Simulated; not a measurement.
# C_i (6-fold void) (−3) in a 108-atom cell of SiC (P6_3mc)

Wanted: the geometry of C_i (6-fold void) at charge −3 in SiC (P6_3mc), and the states that it brings. We take a cell of 108 host atoms with 1 C put in.

Method: plane-wave PAW DFT, r2SCAN; relaxation and single points of a defect supercell at fixed charge in a uniform background.

## 1. The starting structure

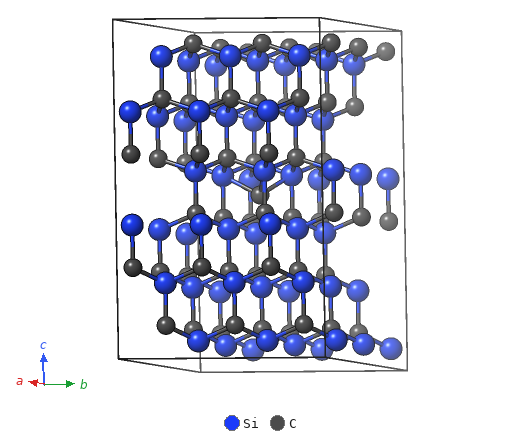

Start, viewed slightly off an axis; silicon blue, carbon dark grey.

The cell holds 109 atoms: 54 Si and 55 C. Its edges and angles: a = 9.236 Å, b = 9.236 Å, c = 15.108 Å, α = 90.0°, β = 90.0°, γ = 120.0°. It derives from SiC (space group P6_3mc). Nearest the centre at fractional (0.111, 0.222, 0.437): C109 at 0.00 Å, Si5 at 2.01 Å, Si53 at 2.01 Å, Si17 at 2.01 Å, C8 at 2.01 Å, C56 at 2.01 Å, C20 at 2.01 Å, Si74 at 2.37 Å. The cell carries charge −3.

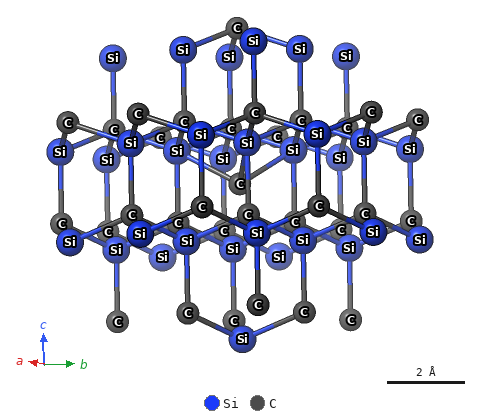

The atoms within 5 Å of the centre.

Screening for the image-charge correction: ε∞ = (7.09, 7.09, 7.35), ε0 = (10.43, 10.43, 10.95), computed on the host (DFPT, PBEsol, on the r2SCAN cell), and a cell off the functional's own equilibrium shifts the ionic part.

The cell's shortest repeat is 9.2 Å.

The total moment is held at 1 μB.

## 2. Geometry, r2SCAN

Random displacements of about 0.05 Å break the site symmetry at the start, so that the relaxation can reach a distorted minimum if there is one. Forces are taken at one point at (¼, ¼, ¼). The cell holds 3 electrons more than the neutral one, with a uniform background that keeps it neutral on the whole. The electron count is odd, so at least one spin is unpaired; this run locks the moment at 1 μB.

File qm3_M1.relax/input.yaml:

```yaml
crystal:
  lattice:
    - [9.23599493, 0.0, 0.0]
    - [-4.61799746, 7.99860624, 0.0]
    - [0.0, 0.0, 15.1078644]
  atoms:
    - { symbol: Si, position: [0.11111111, 0.22222222, 0.8329854] }
    - { symbol: Si, position: [0.22222222, 0.11111111, 0.3329854] }
    - { symbol: Si, position: [0.22222222, 0.11111111, 0.66650102] }
    - { symbol: Si, position: [0.11111111, 0.22222222, 0.16650102] }
    - { symbol: Si, position: [0.0, 0.0, 0.49972248] }
[... 2 atom lines left out ...]
    - { symbol: C, position: [0.0, 0.0, 0.37436694] }
    - { symbol: C, position: [0.11111111, 0.22222222, 0.70799668] }
    - { symbol: C, position: [0.22222222, 0.11111111, 0.20799668] }
    - { symbol: C, position: [0.22222222, 0.11111111, 0.54152848] }
[... 2 atom lines left out ...]
    - { symbol: Si, position: [0.22222222, 0.44444444, 0.3329854] }
    - { symbol: Si, position: [0.22222222, 0.44444444, 0.66650102] }
[... 1 atom line left out ...]
    - { symbol: Si, position: [0.0, 0.33333333, 0.49972248] }
[... 2 atom lines left out ...]
    - { symbol: C, position: [0.0, 0.33333333, 0.37436694] }
[... 1 atom line left out ...]
    - { symbol: C, position: [0.22222222, 0.44444444, 0.20799668] }
    - { symbol: C, position: [0.22222222, 0.44444444, 0.54152848] }
[... 2 atom lines left out ...]
    - { symbol: Si, position: [0.22222222, 0.77777778, 0.3329854] }
[... 2 atom lines left out ...]
    - { symbol: Si, position: [0.0, 0.66666667, 0.49972248] }
[... 2 atom lines left out ...]
    - { symbol: C, position: [0.0, 0.66666667, 0.37436694] }
[... 2 atom lines left out ...]
    - { symbol: C, position: [0.22222222, 0.77777778, 0.54152848] }
[... 2 atom lines left out ...]
    - { symbol: Si, position: [0.55555556, 0.11111111, 0.3329854] }
[... 2 atom lines left out ...]
    - { symbol: Si, position: [0.33333333, 0.0, 0.49972248] }
[... 2 atom lines left out ...]
    - { symbol: C, position: [0.33333333, 0.0, 0.37436694] }
[... 2 atom lines left out ...]
    - { symbol: C, position: [0.55555556, 0.11111111, 0.54152848] }
[... 2 atom lines left out ...]
    - { symbol: Si, position: [0.55555556, 0.44444444, 0.3329854] }
[... 2 atom lines left out ...]
    - { symbol: Si, position: [0.33333333, 0.33333333, 0.49972248] }
[... 2 atom lines left out ...]
    - { symbol: C, position: [0.33333333, 0.33333333, 0.37436694] }
[... 2 atom lines left out ...]
    - { symbol: C, position: [0.55555556, 0.44444444, 0.54152848] }
[... 2 atom lines left out ...]
    - { symbol: Si, position: [0.55555556, 0.77777778, 0.3329854] }
[... 2 atom lines left out ...]
    - { symbol: Si, position: [0.33333333, 0.66666667, 0.49972248] }
[... 2 atom lines left out ...]
    - { symbol: C, position: [0.33333333, 0.66666667, 0.37436694] }
[... 2 atom lines left out ...]
    - { symbol: C, position: [0.55555556, 0.77777778, 0.54152848] }
[... 2 atom lines left out ...]
    - { symbol: Si, position: [0.88888889, 0.11111111, 0.3329854] }
    - { symbol: Si, position: [0.88888889, 0.11111111, 0.66650102] }
[... 1 atom line left out ...]
    - { symbol: Si, position: [0.66666667, 0.0, 0.49972248] }
[... 2 atom lines left out ...]
    - { symbol: C, position: [0.66666667, 0.0, 0.37436694] }
[... 1 atom line left out ...]
    - { symbol: C, position: [0.88888889, 0.11111111, 0.20799668] }
    - { symbol: C, position: [0.88888889, 0.11111111, 0.54152848] }
[... 2 atom lines left out ...]
    - { symbol: Si, position: [0.88888889, 0.44444444, 0.3329854] }
[... 2 atom lines left out ...]
    - { symbol: Si, position: [0.66666667, 0.33333333, 0.49972248] }
[... 2 atom lines left out ...]
    - { symbol: C, position: [0.66666667, 0.33333333, 0.37436694] }
[... 2 atom lines left out ...]
    - { symbol: C, position: [0.88888889, 0.44444444, 0.54152848] }
[... 2 atom lines left out ...]
    - { symbol: Si, position: [0.88888889, 0.77777778, 0.3329854] }
[... 2 atom lines left out ...]
    - { symbol: Si, position: [0.66666667, 0.66666667, 0.49972248] }
[... 2 atom lines left out ...]
    - { symbol: C, position: [0.66666667, 0.66666667, 0.37436694] }
[... 2 atom lines left out ...]
    - { symbol: C, position: [0.88888889, 0.77777778, 0.54152848] }
[... 1 atom line left out ...]
    - { symbol: C, position: [0.111111, 0.222222, 0.437048] }
  host:
    repeats: [3, 3, 1]
    atoms:
      - { symbol: Si, position: [0.33333333, 0.66666667, 0.8329854] }
      - { symbol: Si, position: [0.66666667, 0.33333333, 0.3329854] }
      # ... 10 more atoms of the perfect host
total_charge: -3
basis:
  ecutwfc: 500
  xc_grid: 2
hamiltonian:
  xc: r2scan
  pseudopotentials: { kind: paw, paw: { folder: soft_1 } }
kpoints:
  mp_grid: { grid: [1, 1, 1], shift: [0.25, 0.25, 0.25] }
magnetization:
  spin_polarized: true
  initial_magnetization: 1
  spin_locking: { lock_magnetization: hard }
scf:
  occupations: { method: fixed }
  max_iter: 80
output:
  forces: true
  charged_corrections:
    epsilon: [7.09, 7.09, 7.35]
    static_epsilon: [10.43, 10.43, 10.95]
    defect_position: [0.111111, 0.222222, 0.437048]
relax:
  f_tol: 0.02
  max_steps: 80
  random_displacement: { amplitude: 0.05, seed: 8851 }
checkpoint:
  write: "../qm3_M1.relax.run"
  compress: false
  write_wavefunctions: true
  write_every: 100000
```

Run with:

```sh
$ dft run input.yaml --threads 4 --pin off --max-ram 15073MiB --backend cpu --events-out ev --progress --plain --runs-dir out
```

Numbers of over 12 decimals in the logs are rounded to 6 here.

Log:

```text
[... repeated set-up lines and file paths are left out, and long positions are rounded to six places ...]
Warning: This run holds its total moment fixed (magnetization.spin_locking.lock_magnetization: hard) and mixes its density by anderson or broyden (scf.mixing.algorithm, typed or taken by auto). [...]
Engine: dft, aarch64-unknown-linux-gnu
Pseudopotentials: kind: paw
Pseudopotential: Si, paw, valence charge 4, recommended cutoff 500 eV (meta_gga), soft_1/Si.paw
Pseudopotential: C, paw, valence charge 4, recommended cutoff 500 eV (meta_gga), soft_1/C.paw
Functional definition: r2SCAN
  parameter k0 = 0.174
  parameter k1 = 0.065
  parameter a1 = 4.9479
  exchange = r2scan_x(k0 = k0, k1 = k1, a1 = a1)
  correlation = r2scan_c
Crystal: 109 atoms, lattice volume = 1116.095 Å³
Basis set: ecut = 500 eV, 28399 PW (Γ), exchange–correlation on 144×144×240 points (8 copies of the dense FFT grid, shifted against one another)
Bands: 329, of which v1, the nominal top of the filled ones, is band 220 counted from 1 (219 counted from 0)
Symmetry: 1 space group operations
k-points: 1
Non-local potential: Si, projectors of the file, l = 0: 2, l = 1: 2, l = 2: 1
Non-local potential: C, projectors of the file, l = 0: 2, l = 1: 2, l = 2: 1
PAW form: soft (Blöchl's): semilocal exchange-correlation on the pseudo side does not see the compensation charge
PAW frozen core: Si, regenerated for the run's functional (the file was generated under x = pbe(κ = 0.804, μ = 0.219515), c = pbe(β = 0.066725))
PAW frozen core: C, regenerated for the run's functional (the file was generated under x = pbe(κ = 0.804, μ = 0.219515), c = pbe(β = 0.066725))
PAW one-centre angular grid: Si, 302 points (default); XC on 160 Gauss nodes
PAW one-centre angular grid: C, 302 points (default); XC on 219 of its mesh's 2255 points in the sphere
Initial density: superposition of atomic densities (chi_scale 0.1, normalization cell)
Starting moments: Σ|m| = 1 μB on 109 of 109 sites
Initial wavefunctions: pseudopotential atomic-orbital guess
Functional: x = r2scan, c = r2scan; τ floored in thin density (d = 2e-4 eV/Å³)
SCF iter   1: F=—  HF=-48405.623109 eV  |F-HF|=—  |Δ(HF+E_count)|=         —  Δρ=7.15e-2 (↑7.15e-2 ↓7.08e-2)  dr2=2.91e2  dr2_τ=7.57e0  dr2_m=2.19e-1  M=1.000 μB ∫|m|=1.010 μB  β_m=1.20  ethr=3.10e-3  ⟨swp⟩=5.0  Hψ=2253  notcnv=0  defer=211
preconditioner: auto → Resta (q_TF=auto, 2.335 Å⁻¹)  ε∞=3.9  [insulator: Δε(μ)=0.157 eV  Ē_g=13.713 eV  n_scr=244 (ndim 8)  ℏωp=23.3 eV  f_vac=0.000  ε∞_Penn≈3.9]
spin=Collinear: Resta preconditioning applied to the charge; magnetization (m = ρ↑ − ρ↓) channel mixes plain (no charge-response kernel on spin).
SCF iter   2: F=—  HF=-48352.664021 eV  |F-HF|=—  |Δ(HF+E_count)|=    5.30e1  Δρ=4.11e-2 (↑4.11e-2 ↓4.10e-2)  dr2=9.88e1  dr2_τ=6.29e-1  dr2_m=3.85e-2  M=1.000 μB ∫|m|=1.176 μB  β_m=1.20  ethr=3.10e-3  ⟨swp⟩=3.0  Hψ=1135  notcnv=0  defer=210  κ⁻¹=1.0e0(r=1)
SCF iter   3: F=—  HF=-48339.712291 eV  |F-HF|=—  |Δ(HF+E_count)|=    1.30e1  Δρ=2.57e-2 (↑2.57e-2 ↓2.43e-2)  dr2=4.02e1  dr2_τ=4.32e-1  dr2_m=7.73e-2  M=1.000 μB ∫|m|=1.271 μB  β_m=1.20  ethr=3.10e-3  ⟨swp⟩=3.0  Hψ=1116  notcnv=0  defer=211  κ⁻¹=4.8e-1(r=2)
SCF iter   4: F=—  HF=-48336.607033 eV  |F-HF|=—  |Δ(HF+E_count)|=    3.11e0  Δρ=1.26e-2 (↑1.26e-2 ↓1.23e-2)  dr2=4.54e0  dr2_τ=2.52e-2  dr2_m=1.45e-2  M=1.000 μB ∫|m|=1.688 μB  β_m=1.20  ethr=3.10e-3  ⟨swp⟩=3.0  Hψ=1029  notcnv=0  defer=208  κ⁻¹=1.7e-2(r=3)
SCF iter   5: F=—  HF=-48337.165097 eV  |F-HF|=—  |Δ(HF+E_count)|=   5.58e-1  Δρ=7.88e-3 (↑7.86e-3 ↓7.88e-3)  dr2=1.58e0  dr2_τ=1.00e-2  dr2_m=8.48e-3  M=1.000 μB ∫|m|=2.378 μB  β_m=1.20  ethr=1.03e-3  ⟨swp⟩=2.0  Hψ=457  notcnv=0  defer=215  κ⁻¹=4.5e-3(r=4)
SCF iter   6: F=—  HF=-48337.446951 eV  |F-HF|=—  |Δ(HF+E_count)|=   2.82e-1  Δρ=2.88e-3 (↑2.83e-3 ↓2.88e-3)  dr2=2.76e-1  dr2_τ=1.58e-3  dr2_m=2.40e-3  M=1.000 μB ∫|m|=3.211 μB  β_m=1.20  ethr=3.59e-4  ⟨swp⟩=3.0  Hψ=897  notcnv=0  defer=215  κ⁻¹=9.9e-4(r=5)
SCF iter   7: F=—  HF=-48337.502674 eV  |F-HF|=—  |Δ(HF+E_count)|=   5.57e-2  Δρ=7.98e-4 (↑7.98e-4 ↓7.76e-4)  dr2=2.71e-2  dr2_τ=1.30e-4  dr2_m=3.72e-4  M=1.000 μB ∫|m|=3.523 μB  β_m=1.20  ethr=6.28e-5  ⟨swp⟩=3.0  Hψ=1009  notcnv=0  defer=215  κ⁻¹=9.0e-5(r=6)
SCF iter   8: F=—  HF=-48337.513534 eV  |F-HF|=—  |Δ(HF+E_count)|=   1.09e-2  Δρ=4.83e-4 (↑4.70e-4 ↓4.83e-4)  dr2=6.13e-3  dr2_τ=5.45e-5  dr2_m=4.62e-5  M=1.000 μB ∫|m|=3.495 μB  β_m=1.20  ethr=6.17e-6  ⟨swp⟩=2.5  Hψ=1008  notcnv=0  defer=215  κ⁻¹=1.5e-5(r=7)
SCF iter   9: F=—  HF=-48337.517034 eV  |F-HF|=—  |Δ(HF+E_count)|=   3.50e-3  Δρ=2.38e-4 (↑2.22e-4 ↓2.38e-4)  dr2=2.36e-3  dr2_τ=8.62e-6  dr2_m=2.36e-5  M=1.000 μB ∫|m|=3.475 μB  β_m=1.20  ethr=1.40e-6  ⟨swp⟩=2.0  Hψ=997  notcnv=0  defer=215  κ⁻¹=2.4e-6(r=8)
SCF iter  10: F=—  HF=-48337.517725 eV  |F-HF|=—  |Δ(HF+E_count)|=   6.91e-4  Δρ=9.84e-5 (↑8.70e-5 ↓9.84e-5)  dr2=1.20e-3  dr2_τ=1.76e-6  dr2_m=1.63e-5  M=1.000 μB ∫|m|=3.480 μB  β_m=1.20  ethr=5.37e-7  ⟨swp⟩=2.0  Hψ=894  notcnv=0  defer=215  κ⁻¹=2.6e-6(r=8)
SCF iter  11: F=—  HF=-48337.517769 eV  |F-HF|=—  |Δ(HF+E_count)|=   4.40e-5  Δρ=4.10e-5 (↑4.10e-5 ↓3.68e-5)  dr2=9.94e-5  dr2_τ=4.77e-7  dr2_m=2.96e-6  M=1.000 μB ∫|m|=3.481 μB  β_m=1.20  ethr=2.72e-7  ⟨swp⟩=2.5  Hψ=836  notcnv=0  defer=215  κ⁻¹=1.5e-6(r=8)
SCF iter  12: F=—  HF=-48337.517798 eV  |F-HF|=—  |Δ(HF+E_count)|=   2.82e-5  Δρ=1.87e-5 (↑1.86e-5 ↓1.87e-5)  dr2=1.16e-5  dr2_τ=5.34e-8  dr2_m=2.16e-7  M=1.000 μB ∫|m|=3.483 μB  β_m=1.20  ethr=2.26e-8  ⟨swp⟩=2.0  Hψ=890  notcnv=0  defer=215  κ⁻¹=4.0e-6(r=8)
SCF iter  13: F=-48337.517806 eV  HF=-48337.517805 eV  |F-HF|=6.41e-7  |Δ(HF+E_count)|=   7.84e-6  Δρ=1.03e-5 (↑1.03e-5 ↓8.95e-6)  dr2=3.36e-6  dr2_τ=2.70e-8  dr2_m=1.04e-7  M=1.000 μB ∫|m|=3.484 μB  ethr=2.28e-9  ⟨swp⟩=4.0  Hψ=1875  notcnv=0
SCF 1 converged in 13 iterations: F = -48337.517806 eV  dr2 = 3.36e-6
  greatest PAW one-centre occupation: 0.801 electrons in one spin orbital (limit 2), on the C atom at site 108 (counted from 0), in its partial waves of l = 0
relax step   1: F+E_penalty+E_count = -48337.51780600 eV  Δ(F+E_penalty+E_count) = +0.000e0 eV  max|allowed force component| = 2.716e0 eV/Å  Δτ_max = 0.0000 Å  (13 SCF iters, dr2 threshold 1.00e-5 eV, accepted)
[... the SCF cycles and remarks between the steps are left out from here to the last step ...]
relax step   2: F+E_penalty+E_count = -48340.64043099 eV  Δ(F+E_penalty+E_count) = -3.123e0 eV  max|allowed force component| = 1.365e0 eV/Å  Δτ_max = 0.0988 Å  (8 SCF iters, dr2 threshold 1.00e-4 eV, accepted)
[...]
relax step  21: F+E_penalty+E_count = -48345.29187528 eV  Δ(F+E_penalty+E_count) = +6.167e-1 eV  max|allowed force component| = 2.849e0 eV/Å  Δτ_max = 0.1951 Å  (8 SCF iters, dr2 threshold 5.46e-5 eV, rejected (line search))
relax step  22: F+E_penalty+E_count = -48345.92408588 eV  Δ(F+E_penalty+E_count) = -1.550e-2 eV  max|allowed force component| = 7.825e-2 eV/Å  Δτ_max = 0.0362 Å  (13 SCF iters, accepted)
relax step  23: F+E_penalty+E_count = -48345.92494275 eV  Δ(F+E_penalty+E_count) = -8.569e-4 eV  max|allowed force component| = 8.797e-2 eV/Å  Δτ_max = 0.0183 Å  (9 SCF iters, accepted)
relax step  24: F+E_penalty+E_count = -48345.92672338 eV  Δ(F+E_penalty+E_count) = -1.781e-3 eV  max|allowed force component| = 1.436e-2 eV/Å  Δτ_max = 0.0093 Å  (7 SCF iters, dr2 threshold 4.84e-7 eV, accepted)
iter 1 solved again at ethr=8.18e-11 eV; its pass at ethr=3.10e-3 eV (dr2=3.59e-7 eV) is discarded
SCF iter   1: F=—  HF=-48345.926723 eV  |F-HF|=—  |Δ(HF+E_count)|=         —  Δρ=2.65e-6 (↑2.64e-6 ↓2.65e-6)  dr2=3.58e-7  dr2_τ=1.23e-9  dr2_m=1.64e-9  M=1.000 μB ∫|m|=1.143 μB  β_m=1.20  ethr=8.18e-11  ⟨swp⟩=1.0  Hψ=1482  notcnv=0  defer=214
SCF iter   2: F=—  HF=-48345.926723 eV  |F-HF|=—  |Δ(HF+E_count)|=   3.73e-8  Δρ=1.93e-6 (↑1.92e-6 ↓1.93e-6)  dr2=1.27e-7  dr2_τ=6.42e-10  dr2_m=1.09e-10  M=1.000 μB ∫|m|=1.143 μB  β_m=1.20  ethr=8.15e-11  ⟨swp⟩=2.0  Hψ=456  notcnv=0  defer=214  κ⁻¹=1.0e0(r=1)
SCF iter   3: F=-48345.926724 eV  HF=-48345.926724 eV  |F-HF|=1.53e-8  |Δ(HF+E_count)|=   5.20e-8  Δρ=1.05e-6 (↑1.05e-6 ↓1.03e-6)  dr2=4.02e-8  dr2_τ=2.00e-10  dr2_m=1.54e-10  M=1.000 μB ∫|m|=1.143 μB  ethr=2.28e-11  ⟨swp⟩=4.0  Hψ=1438  notcnv=0
SCF 25 converged in 3 iterations: F = -48345.926724 eV  dr2 = 4.02e-8
relax step  25: F+E_penalty+E_count = -48345.92672355 eV  Δ(F+E_penalty+E_count) = -1.741e-7 eV  max|allowed force component| = 1.444e-2 eV/Å  Δτ_max = 0.0000 Å  (3 SCF iters, accepted)
NSCF: frozen V_eff on 1 k-points
the band table was solved once a step of the walk had ended and its energy, with any forces and stress, was formed, with the checks that follow a solve (3411 applications of the Hamiltonian). They found nothing against the state; [...]
iter 1 solved again at ethr=9.10e-12 eV; its pass at ethr=3.10e-3 eV (dr2=4.00e-8 eV) is discarded
SCF iter   1: F=—  HF=-48345.926724 eV  |F-HF|=—  |Δ(HF+E_count)|=         —  Δρ=1.05e-6 (↑1.05e-6 ↓1.03e-6)  dr2=4.03e-8  dr2_τ=2.00e-10  dr2_m=1.53e-10  M=1.000 μB ∫|m|=1.143 μB  β_m=1.20  ethr=9.10e-12  ⟨swp⟩=1.0  Hψ=1830  notcnv=0
SCF iter   2: F=-48345.926724 eV  HF=-48345.926724 eV  |F-HF|=1.38e-8  |Δ(HF+E_count)|=   1.09e-8  Δρ=7.90e-7 (↑7.90e-7 ↓7.90e-7)  dr2=1.97e-8  dr2_τ=1.06e-10  dr2_m=7.98e-12  M=1.000 μB ∫|m|=1.143 μB  ethr=9.10e-12  ⟨swp⟩=3.0  Hψ=1113  notcnv=0
SCF 26 converged in 2 iterations: F = -48345.926724 eV  dr2 = 1.97e-8
NSCF: frozen V_eff on 1 k-points
the band table was solved once a step of the walk had ended and its energy, with any forces and stress, was formed, with the checks that follow a solve (2146 applications of the Hamiltonian). They found nothing against the state; [...]
SCF converged after 2 iterations
Stability not checked: this state was not tested for a lower state beside it, because the mixer in use, unlike msr1, does not test its closes by its own steps (another_mixer; see scf.mixing.algorithm and scf.lower_state_search)
Magnetization: 1.0000 μB (220.0000 up, 219.0000 down)
Absolute magnetization: 1.1473 μB (∫|ρ↑−ρ↓|, with the PAW one-centre terms)
Spin contamination: 0.0008 ħ² per cell (⟨S²⟩ above its minimum at these occupations)
Per-site moments (μB) at R_I (Å): [(0.00166173, 0.770039), (0.000515378, 0.744958), (0.00272777, 0.771903), [... 106 left out ...]
Free energy (F): -48345.926724 eV
Harris-Foulkes:  -48345.926724 eV  (|F-HF|=1.38e-8)
Internal energy: -48345.926724 eV  (E = F + TS)
E sigma→0 (E₀):  -48345.926724 eV
Fermi energy:    12.203462 (↑ 12.203462, ↓ 11.056903) eV
--- Per-component energies (eV) ---
  E_band       = 1426.459199
  E_kinetic    = 7379.847985
  E_local      = -5290.146622  (includes V_loc(G=0)·N_el)
  E_nonlocal   = 2417.057961
  E_hartree    = 1809.370409
  E_xc         = -5565.527616
  E_vxc        = -6485.373514  (∫ρ·V_xc dr)
  E_paw        = -33580.029258  (= ΣΔE_a)
  E_vpaw       = -516.747715  (= ΣTr[D̂ρ^β])
  E_aug_tail   = 0.000803  (compensation charges beyond the density's cutoff)
  E_vtau       = 303.079757  (kinetic-family band-sum trace: ∫τ·v_τ [+ j·A + Jᵃ·Aᵃ] dr)
  E_ewald      = -15511.010434
  E_core_change = -5.489951  (= ΣΔE_core)
  E_smearing   = -0.000000  (= −TS)
  E_closure    = -0.000000  (closes the sum)
  E_deformation_potential = -54.572829  (in the stress; not in F)
  Σ components = -48345.926724   (vs F -48345.926724, Δ=0.00e0)
--- Forces (eV/Å), atoms counted from 1 ---
  atom   1  Si     0.00320473    -0.00118488    -0.00169769
  atom   2  Si    -0.00165108    -0.00093720    -0.00088610
  [... 2 atoms left out ...]
  atom   5  Si    -0.00648750     0.00184857    -0.00394953
  [... 2 atoms left out ...]
  atom   8  C      0.00162193    -0.00135755    -0.00462009
  [... 5 atoms left out ...]
  atom  14  Si     0.00037616     0.00211007    -0.00347809
  [... 2 atoms left out ...]
  atom  17  Si     0.00059585     0.00145313     0.00377121
  [... 2 atoms left out ...]
  atom  20  C      0.00099609     0.00529157    -0.00444570
  [... 32 atoms left out ...]
  atom  53  Si     0.00109084     0.00159974     0.00393343
  [... 2 atoms left out ...]
  atom  56  C      0.00117516     0.00067173    -0.00367914
  [... 17 atoms left out ...]
  atom  74  Si     0.00541731    -0.00424350     0.00859493
  [... 34 atoms left out ...]
  atom 109  C      0.00671195    -0.00638218     0.01454019
  max |Σ_I F_I| component: 1.15e-2 eV/Å
--- Charged-cell corrections in eV (Makov–Payne, q = -3.000 e, ε = [10.430, 10.430, 10.950]) ---
  F (periodic)     = -48345.926724  (uncorrected; the corrections below are reported, never added to it)
  E_corr1          = +1.498704  (monopole, q²α_M/2ε̄L, of the cell on which ε is isotropic)
  F Makov-Payne    = -48344.428019  (F + E_corr1; no measured alignment; for a localised charge, not one spread in a band: unchecked)
  no potential alignment in this run, which stands beside a crystal: run the host's input off dft write-host-input, and read the two finished runs by dft place-levels (neither reads a slab, a wire or a sheet, whose cell leaves a vacuum)
--- Band table (eV) ---
  k-point 0 ↑: bands = ["-6.6507", "-6.4110", "-6.0699", "-6.0320", [... 321 left out ...] "18.1964", "18.2469", "18.2716", "18.3054"]
  k-point 0 ↓: bands = ["-6.6394", "-6.3966", "-6.0547", "-6.0168", [... 321 left out ...] "18.2152", "18.2678", "18.2904", "18.3268"]
--- Relaxed structure (25 steps of the walk, 23 accepted, 0 SCFs on fresh bases) ---
  F+E_penalty+E_count = -48345.92672355 eV   max|allowed force component| = 1.444e-2 eV/Å
  atoms:
    - { symbol: Si, position: [0.114379, 0.223014, 0.832799] }
    - { symbol: Si, position: [0.227919, 0.110703, 0.327798] }
    [... 2 atoms left out ...]
    - { symbol: Si, position: [0.020519, -0.019541, 0.488137] }
    [... 2 atoms left out ...]
    - { symbol: C, position: [0.012938, -0.011419, 0.363219] }
    [... 5 atoms left out ...]
    - { symbol: Si, position: [0.219381, 0.444604, 0.332559] }
    [... 2 atoms left out ...]
    - { symbol: Si, position: [-0.004248, 0.334885, 0.500367] }
    [... 2 atoms left out ...]
    - { symbol: C, position: [0.000867, 0.343450, 0.373265] }
    [... 32 atoms left out ...]
    - { symbol: Si, position: [0.330005, 0.330594, 0.498386] }
    [... 2 atoms left out ...]
    - { symbol: C, position: [0.331252, 0.332448, 0.372566] }
    [... 17 atoms left out ...]
    - { symbol: Si, position: [0.893060, 0.108243, 0.356841] }
    [... 34 atoms left out ...]
    - { symbol: C, position: [-0.086608, 0.085376, 0.484101] }
```

Elapsed: 24 min, on 4 threads of Arm Neoverse V2, shared host; peak memory 5.3 GiB; 1.6 h of CPU time.

(Part 1 of 2 ends here.)

[Logs are printed without paths, hosts, clocks, repeated set-up lines and the standing remarks that a program may print on its own settings, such as how far it seeks lower states.]

[Hosts, paths, dates, database ids (printed as entryN), source tags and the programs' standing remarks are cut or masked in the printed files.]

[A defect's name tells the site on which it was built; relaxed atoms can leave that site.]

[For some hosts the program warned that the k-mesh of the response run may be too coarse for force constants and the static dielectric constant; such warnings are not shown here.]
